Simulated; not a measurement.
Geometry relaxation of WS$_{2}$ (part 1 of 2)

The run: geometry relaxation of WS$_{2}$ (slab, 3 atoms in the cell). Method and program: DFT PBE+D3(BJ), scalar-relativistic, plane waves, PAW, no spin polarisation.

The structure derives from an entry of the Crystallography Open Database. It belongs to a series of runs on one base structure; here: sheet relaxed with its cell in the plane. Figures and captions count atoms from 1; the log counts them from 0 in places.

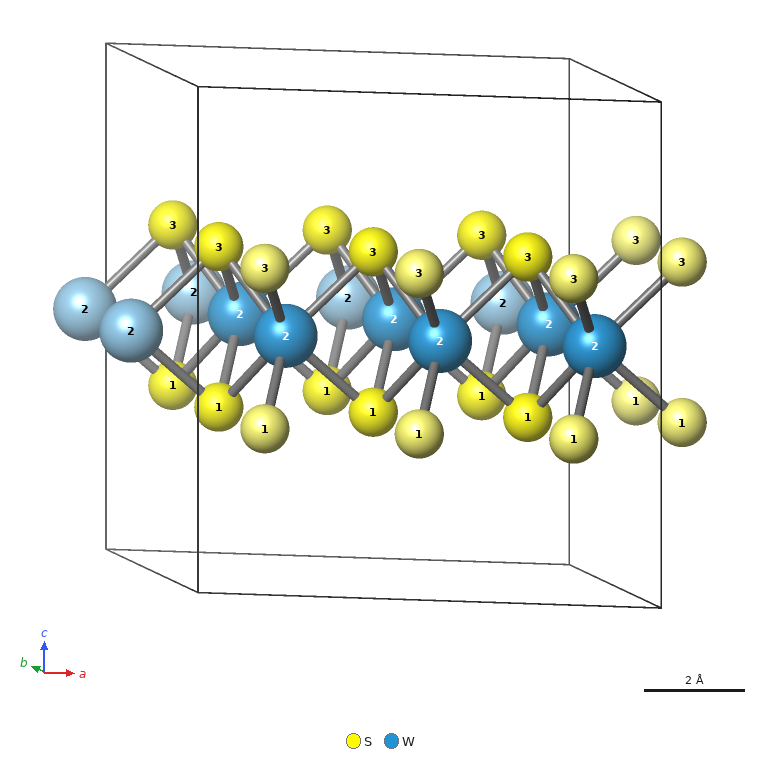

Fig. 1: The starting structure (ball-and-stick view of the 3 × 2 repeat of the cell, with the vacuum cut short, seen slightly off an axis; neighbours outside the cell are drawn fainter; atoms are numbered from 1 in the order of the input). An atom can appear more than once, as a periodic image. Near neighbours in the periodic cell (some may lie outside the picture): S has 3 W at 2.45 Å; W has 6 S at 2.45 Å.

### The input
```yaml
crystal:
  lattice:
    - [3.17999966, 0.0, 0.0]
    - [-1.58999983, 2.75396049, 0.0]
    - [0.0, 0.0, 21.250000075]
  atoms:
    - { symbol: S, position: [0.33333333, 0.66666667, 0.4235294103] }
    - { symbol: W, position: [0.66666667, 0.33333333, 0.5] }
    - { symbol: S, position: [0.33333333, 0.66666667, 0.5764705897] }
basis:
  ecutwfc: 420.0
  fft_grid_basis: typed
kpoints:
  mp_grid: { grid: [12, 12, 1] }
hamiltonian:
  xc: pbe
  dispersion: d3bj
  pseudopotentials: { kind: paw }
scf:
  occupations: { method: gaussian, width: 0.05 }
output:
  forces: true
  eigenvalues: true
  stress: true
efield:
  axis: 3
  dipole_correction: true
  ramp_width: 0.04
relax:
  adjacent_minimum: "off"
  f_tol: 0.02
  max_steps: 60
  cell: { fix: [c, alpha, beta], stress_tol: 0.05 }
```

Run on 4 threads of Arm Neoverse V2, 24 GiB of memory available, shared host.

Launched with:
```bash
dft run input.yaml --threads 4 --pin off --max-ram 8847MiB --backend cpu --events-out ev --progress --plain --runs-dir out
```

### The program's output
```
Engine: dft, aarch64-unknown-linux-gnu
Pseudopotentials: kind: paw
Pseudopotential: S, paw, valence charge 6, recommended cutoff 420 eV (normal), S.paw
Pseudopotential: W, paw, valence charge 14, recommended cutoff 420 eV (normal), W.paw
Functional definition: PBE
  parameter kappa = 0.804
  parameter beta = 0.06672455060314922
  exchange = pbe_x(kappa = kappa, mu = beta*pi^2/3)
  correlation = pbe_c(beta = beta)
Crystal: 3 atoms, lattice volume = 186.099 Å³
Basis set: ecut = 420 eV, 3671 PW (Γ), exchange–correlation on 48×48×288 points (8 copies of the dense FFT grid, shifted against one another)
Bands: 17, of which v1, the nominal top of the filled ones, is band 13 counted from 1 (12 counted from 0)
Symmetry: 6 space group operations
k-points: 19 of 144 (time reversal used)
Non-local potential: S, projectors of the file, l = 0: 2, l = 1: 2, l = 2: 2
Non-local potential: W, projectors of the file, l = 0: 3, l = 1: 2, l = 2: 2, l = 3: 1
PAW form: soft (Blöchl's): semilocal exchange-correlation on the pseudo side does not see the compensation charge
PAW one-centre angular grid: S, 110 points (default); XC on 64 Gauss nodes
PAW one-centre angular grid: W, 590 points (default); XC on 64 Gauss nodes
Initial density: superposition of atomic densities (neutral atoms: chi_scale 0, normalization atom), corrected by the library's trained network
Initial wavefunctions: pseudopotential atomic-orbital guess
Functional: x = pbe(κ = 0.804, μ = 0.2195149727645171), c = pbe(β = 0.06672455060314922)
SCF iter   1: F=—  HF=-12192.288454 eV  |F-HF|=—  |Δ(HF+E_count)|=         —  Δρ=2.93e-3  dr2=1.29e-2  ethr=1.77e-3  p=0.000 e·Å  D=2.97e-14 V/Å  ΔV_dip=-0.00 eV  dr2_dipole=1.21e-7  V_vac-E_F(+/−)=4.94/4.94 eV  ⟨swp⟩=9.4  Hψ=2256  notcnv=0
efield: sawtooth ramp at fractional position 0.9800 (placed from the atoms, in the widest stretch of the axis that holds none; the zero of the levels goes with the place), width 0.0400; the density the first Hamiltonian is built on has a dipole p = 0.000 e·Å; the dipole correction subtracts the counter field D = 2.97e-14 V/Å, which shifts the + side's vacuum level by -0.00 eV against the − side's; the planar-averaged density in the ramp window peaks in size at 1.8e-5 e/Å³
preconditioner: auto → none  [insulator: Δε(μ)=1.834 eV  Ē_g=8.461 eV  σ=0.050 eV  W_gap=1.00  n_scr=12 (ndim 8)  ℏωp=11.5 eV  f_vac=0.675  D(μ)=0.00/eV (n_scr^D=0)  ε∞_Penn≈2.9]
SCF iter   2: F=—  HF=-12192.298386 eV  |F-HF|=—  |Δ(HF+E_count)|=   9.93e-3  Δρ=2.64e-3  dr2=3.94e-2  ethr=4.96e-5  p=0.000 e·Å  D=2.42e-4 V/Å  ΔV_dip=-0.01 eV  dr2_dipole=3.74e-6  V_vac-E_F(+/−)=4.66/4.67 eV  ⟨swp⟩=3.2  Hψ=862  notcnv=0
SCF iter   3: F=—  HF=-12192.294168 eV  |F-HF|=—  |Δ(HF+E_count)|=   4.22e-3  Δρ=1.26e-3  dr2=3.31e-3  ethr=4.96e-5  p=-0.000 e·Å  D=-2.96e-4 V/Å  ΔV_dip=0.01 eV  dr2_dipole=5.34e-6  V_vac-E_F(+/−)=4.82/4.82 eV  ⟨swp⟩=2.0  Hψ=531  notcnv=0
SCF iter   4: F=—  HF=-12192.295770 eV  |F-HF|=—  |Δ(HF+E_count)|=   1.60e-3  Δρ=3.41e-4  dr2=7.33e-4  ethr=1.27e-5  p=0.002 e·Å  D=1.65e-3 V/Å  ΔV_dip=-0.04 eV  dr2_dipole=1.70e-4  V_vac-E_F(+/−)=4.73/4.76 eV  ⟨swp⟩=2.1  Hψ=410  notcnv=0
SCF iter   5: F=—  HF=-12192.295807 eV  |F-HF|=—  |Δ(HF+E_count)|=   3.64e-5  Δρ=1.99e-4  dr2=3.69e-4  ethr=2.82e-6  p=-0.001 e·Å  D=-1.20e-3 V/Å  ΔV_dip=0.03 eV  dr2_dipole=9.12e-5  V_vac-E_F(+/−)=4.74/4.72 eV  ⟨swp⟩=2.2  Hψ=426  notcnv=0
SCF iter   6: F=—  HF=-12192.295798 eV  |F-HF|=—  |Δ(HF+E_count)|=   8.87e-6  Δρ=1.01e-4  dr2=7.92e-5  ethr=1.42e-6  p=-0.001 e·Å  D=-5.39e-4 V/Å  ΔV_dip=0.01 eV  dr2_dipole=1.95e-5  V_vac-E_F(+/−)=4.74/4.73 eV  ⟨swp⟩=1.2  Hψ=326  notcnv=0
SCF iter   7: F=—  HF=-12192.295831 eV  |F-HF|=—  |Δ(HF+E_count)|=   3.35e-5  Δρ=2.66e-5  dr2=3.44e-6  ethr=3.04e-7  p=-0.000 e·Å  D=-9.40e-5 V/Å  ΔV_dip=0.00 eV  dr2_dipole=7.49e-7  V_vac-E_F(+/−)=4.73/4.73 eV  ⟨swp⟩=2.1  Hψ=419  notcnv=0
SCF iter   8: F=-12192.295832 eV  HF=-12192.295832 eV  |F-HF|=4.37e-8  |Δ(HF+E_count)|=   4.82e-7  Δρ=5.11e-6  dr2=8.99e-8  ethr=3.85e-10  p=-0.000 e·Å  D=-2.97e-5 V/Å  ΔV_dip=0.00 eV  dr2_dipole=2.52e-8  V_vac-E_F(+/−)=4.73/4.73 eV  ⟨swp⟩=7.2  Hψ=2142  notcnv=0
SCF 1 converged in 8 iterations: F = -12192.295832 eV  dr2 = 8.99e-8
  greatest PAW one-centre occupation: 1.000 electrons in one spin orbital (limit 2), on the W atom at site 1 (counted from 0), in its partial waves of l = 0
relax step   1: F+E_penalty+E_count = -12192.29583182 eV  Δ(F+E_penalty+E_count) = +0.000e0 eV  max|allowed force component| = 1.034e0 eV/Å  Δτ_max = 0.0000 Å  P = -1.980 GPa  Ω = 186.099 Å³  fix = [c, alpha, beta]  reactions: c -2.897 GPa  (8 SCF iters, dr2 threshold 1.00e-7 eV, accepted)
Crystal: 3 atoms, lattice volume = 185.572 Å³
Basis set: ecut = 420 eV, 3647 PW (Γ), exchange–correlation on 48×48×288 points (8 copies of the dense FFT grid, shifted against one another)
Initial density: handed on by an earlier stage of this run
Initial wavefunctions: those handed on with the density
iter 1 solved again at ethr=1.82e-4 eV; its pass at ethr=3.10e-3 eV (dr2=4.72e-2 eV) is discarded
SCF iter   1: F=—  HF=-12192.341281 eV  |F-HF|=—  |Δ(HF+E_count)|=         —  Δρ=4.43e-3  dr2=5.48e-2  ethr=1.82e-4  p=-0.000 e·Å  D=-2.97e-5 V/Å  ΔV_dip=0.00 eV  dr2_dipole=2.01e-8  V_vac-E_F(+/−)=4.92/4.92 eV  ⟨swp⟩=2.1  Hψ=2404  notcnv=0
efield: sawtooth ramp at fractional position 0.9800 (handed on by an earlier solve), width 0.0400; the density the first Hamiltonian is built on has a dipole p = -0.000 e·Å; the dipole correction subtracts the counter field D = -2.97e-5 V/Å, which shifts the + side's vacuum level by +0.00 eV against the − side's; the planar-averaged density in the ramp window peaks in size at 1.4e-6 e/Å³
eigensolver tolerance schedule calibrated: the retry pair's looser diagonalisation under-reported the residual by θ = 0.14 (0.11/decade); ethr = c·dr2/N_el runs at the constant in force after the calibration composes with the one it found (an armed cap, an earlier calibration), c = 7.9e-2
preconditioner: auto → none  [insulator: Δε(μ)=1.597 eV  Ē_g=8.844 eV  σ=0.050 eV  W_gap=1.00  n_scr=12 (ndim 8)  ℏωp=11.6 eV  f_vac=0.686  D(μ)=0.00/eV (n_scr^D=0)  ε∞_Penn≈2.7]
SCF iter   2: F=—  HF=-12192.349132 eV  |F-HF|=—  |Δ(HF+E_count)|=   7.85e-3  Δρ=4.13e-3  dr2=1.15e-1  ethr=1.67e-4  p=0.000 e·Å  D=6.93e-5 V/Å  ΔV_dip=-0.00 eV  dr2_dipole=2.45e-7  V_vac-E_F(+/−)=4.54/4.54 eV  ⟨swp⟩=3.8  Hψ=795  notcnv=0
SCF iter   3: F=—  HF=-12192.330168 eV  |F-HF|=—  |Δ(HF+E_count)|=   1.90e-2  Δρ=1.46e-3  dr2=2.60e-3  ethr=1.67e-4  p=-0.000 e·Å  D=-3.71e-5 V/Å  ΔV_dip=0.00 eV  dr2_dipole=6.40e-8  V_vac-E_F(+/−)=4.80/4.80 eV  ⟨swp⟩=3.1  Hψ=622  notcnv=0
SCF iter   4: F=—  HF=-12192.329633 eV  |F-HF|=—  |Δ(HF+E_count)|=   5.36e-4  Δρ=3.11e-4  dr2=1.00e-4  ethr=7.90e-6  p=0.000 e·Å  D=3.05e-4 V/Å  ΔV_dip=-0.01 eV  dr2_dipole=4.86e-6  V_vac-E_F(+/−)=4.84/4.85 eV  ⟨swp⟩=2.0  Hψ=560  notcnv=0
SCF iter   5: F=—  HF=-12192.329657 eV  |F-HF|=—  |Δ(HF+E_count)|=   2.48e-5  Δρ=2.01e-4  dr2=7.04e-4  ethr=3.06e-7  p=-0.002 e·Å  D=-1.83e-3 V/Å  ΔV_dip=0.04 eV  dr2_dipole=1.73e-4  V_vac-E_F(+/−)=4.87/4.83 eV  ⟨swp⟩=3.5  Hψ=684  notcnv=0
SCF iter   6: F=—  HF=-12192.329582 eV  |F-HF|=—  |Δ(HF+E_count)|=   7.56e-5  Δρ=8.58e-5  dr2=7.49e-5  ethr=3.06e-7  p=0.001 e·Å  D=5.83e-4 V/Å  ΔV_dip=-0.01 eV  dr2_dipole=1.76e-5  V_vac-E_F(+/−)=4.84/4.85 eV  ⟨swp⟩=2.9  Hψ=518  notcnv=0
SCF iter   7: F=—  HF=-12192.329573 eV  |F-HF|=—  |Δ(HF+E_count)|=   8.53e-6  Δρ=2.26e-5  dr2=2.18e-6  ethr=2.28e-7  p=0.000 e·Å  D=8.67e-5 V/Å  ΔV_dip=-0.00 eV  dr2_dipole=4.30e-7  V_vac-E_F(+/−)=4.85/4.85 eV  ⟨swp⟩=2.0  Hψ=367  notcnv=0
SCF iter   8: F=-12192.329573 eV  HF=-12192.329573 eV  |F-HF|=3.94e-9  |Δ(HF+E_count)|=   1.27e-7  Δρ=3.66e-6  dr2=1.32e-8  ethr=9.13e-10  p=0.000 e·Å  D=5.83e-6 V/Å  ΔV_dip=-0.00 eV  dr2_dipole=8.70e-10  V_vac-E_F(+/−)=4.85/4.85 eV  ⟨swp⟩=6.0  Hψ=1895  notcnv=0
SCF 2 converged in 8 iterations: F = -12192.329573 eV  dr2 = 1.32e-8
relax step   2: F+E_penalty+E_count = -12192.32957311 eV  Δ(F+E_penalty+E_count) = -3.374e-2 eV  max|allowed force component| = 7.624e-1 eV/Å  Δτ_max = 0.0913 Å  P = +0.883 GPa  Ω = 185.572 Å³  energy of the carried Pulay correction = +2.512e-5 eV  fix = [c, alpha, beta]  reactions: c +2.014 GPa  (8 SCF iters, dr2 threshold 3.00e-7 eV, accepted)
Crystal: 3 atoms, lattice volume = 183.321 Å³
Basis set: ecut = 420 eV, 3515 PW (Γ), exchange–correlation on 48×48×288 points (8 copies of the dense FFT grid, shifted against one another)
iter 1 solved again at ethr=2.99e-5 eV; its pass at ethr=3.10e-3 eV (dr2=7.78e-3 eV) is discarded
SCF iter   1: F=—  HF=-12192.361317 eV  |F-HF|=—  |Δ(HF+E_count)|=         —  Δρ=2.03e-3  dr2=7.06e-3  ethr=2.99e-5  p=0.000 e·Å  D=5.83e-6 V/Å  ΔV_dip=-0.00 eV  dr2_dipole=1.12e-9  V_vac-E_F(+/−)=4.75/4.75 eV  ⟨swp⟩=2.0  Hψ=2498  notcnv=0
efield: sawtooth ramp at fractional position 0.9800 (handed on by an earlier solve), width 0.0400; the density the first Hamiltonian is built on has a dipole p = 0.000 e·Å; the dipole correction subtracts the counter field D = 5.83e-6 V/Å, which shifts the + side's vacuum level by -0.00 eV against the − side's; the planar-averaged density in the ramp window peaks in size at 1.5e-6 e/Å³
preconditioner: auto → none  [insulator: Δε(μ)=1.962 eV  Ē_g=8.785 eV  σ=0.050 eV  W_gap=1.00  n_scr=12 (ndim 8)  ℏωp=11.6 eV  f_vac=0.678  D(μ)=0.00/eV (n_scr^D=0)  ε∞_Penn≈2.8]
SCF iter   2: F=—  HF=-12192.360597 eV  |F-HF|=—  |Δ(HF+E_count)|=   7.20e-4  Δρ=1.16e-3  dr2=6.58e-3  ethr=2.72e-5  p=-0.000 e·Å  D=-1.77e-5 V/Å  ΔV_dip=0.00 eV  dr2_dipole=1.61e-8  V_vac-E_F(+/−)=4.79/4.79 eV  ⟨swp⟩=2.1  Hψ=547  notcnv=0
SCF iter   3: F=—  HF=-12192.360173 eV  |F-HF|=—  |Δ(HF+E_count)|=   4.24e-4  Δρ=9.81e-4  dr2=4.31e-3  ethr=2.53e-5  p=0.000 e·Å  D=3.45e-5 V/Å  ΔV_dip=-0.00 eV  dr2_dipole=6.79e-8  V_vac-E_F(+/−)=4.67/4.67 eV  ⟨swp⟩=2.1  Hψ=525  notcnv=0
SCF iter   4: F=—  HF=-12192.359585 eV  |F-HF|=—  |Δ(HF+E_count)|=   5.88e-4  Δρ=4.09e-4  dr2=4.91e-4  ethr=1.66e-5  p=-0.000 e·Å  D=-4.90e-5 V/Å  ΔV_dip=0.00 eV  dr2_dipole=1.25e-7  V_vac-E_F(+/−)=4.70/4.70 eV  ⟨swp⟩=1.1  Hψ=332  notcnv=0
SCF iter   5: F=—  HF=-12192.359527 eV  |F-HF|=—  |Δ(HF+E_count)|=   5.76e-5  Δρ=1.01e-4  dr2=4.47e-5  ethr=1.89e-6  p=0.000 e·Å  D=3.66e-4 V/Å  ΔV_dip=-0.01 eV  dr2_dipole=7.76e-6  V_vac-E_F(+/−)=4.70/4.71 eV  ⟨swp⟩=2.5  Hψ=453  notcnv=0
SCF iter   6: F=—  HF=-12192.359497 eV  |F-HF|=—  |Δ(HF+E_count)|=   3.05e-5  Δρ=6.36e-5  dr2=4.75e-5  ethr=1.72e-7  p=-0.000 e·Å  D=-4.53e-4 V/Å  ΔV_dip=0.01 eV  dr2_dipole=1.17e-5  V_vac-E_F(+/−)=4.71/4.70 eV  ⟨swp⟩=2.3  Hψ=478  notcnv=0
SCF iter   7: F=—  HF=-12192.359491 eV  |F-HF|=—  |Δ(HF+E_count)|=   5.27e-6  Δρ=9.30e-6  dr2=7.33e-7  ethr=1.72e-7  p=-0.000 e·Å  D=-3.76e-5 V/Å  ΔV_dip=0.00 eV  dr2_dipole=1.26e-7  V_vac-E_F(+/−)=4.71/4.71 eV  ⟨swp⟩=2.0  Hψ=365  notcnv=0
SCF iter   8: F=-12192.359491 eV  HF=-12192.359491 eV  |F-HF|=1.31e-8  |Δ(HF+E_count)|=   1.44e-8  Δρ=3.24e-6  dr2=1.83e-8  ethr=1.15e-9  p=0.000 e·Å  D=4.16e-6 V/Å  ΔV_dip=-0.00 eV  dr2_dipole=2.00e-9  V_vac-E_F(+/−)=4.71/4.71 eV  ⟨swp⟩=8.4  Hψ=1805  notcnv=0
SCF 3 converged in 8 iterations: F = -12192.359491 eV  dr2 = 1.83e-8
relax step   3: F+E_penalty+E_count = -12192.35949129 eV  Δ(F+E_penalty+E_count) = -2.992e-2 eV  max|allowed force component| = 5.413e-2 eV/Å  Δτ_max = 0.0463 Å  P = -0.029 GPa  Ω = 183.321 Å³  energy of the carried Pulay correction = +1.333e-4 eV  fix = [c, alpha, beta]  reactions: c -0.154 GPa  (8 SCF iters, dr2 threshold 3.00e-7 eV, accepted)
Crystal: 3 atoms, lattice volume = 183.719 Å³
iter 1 solved again at ethr=1.72e-7 eV; its pass at ethr=3.10e-3 eV (dr2=4.47e-5 eV) is discarded
```

The run behind this (3 atoms in its input) took 7.6 s on 4 threads of Arm Neoverse V2. The machine was shared, so the time is rough. The program was a development build.
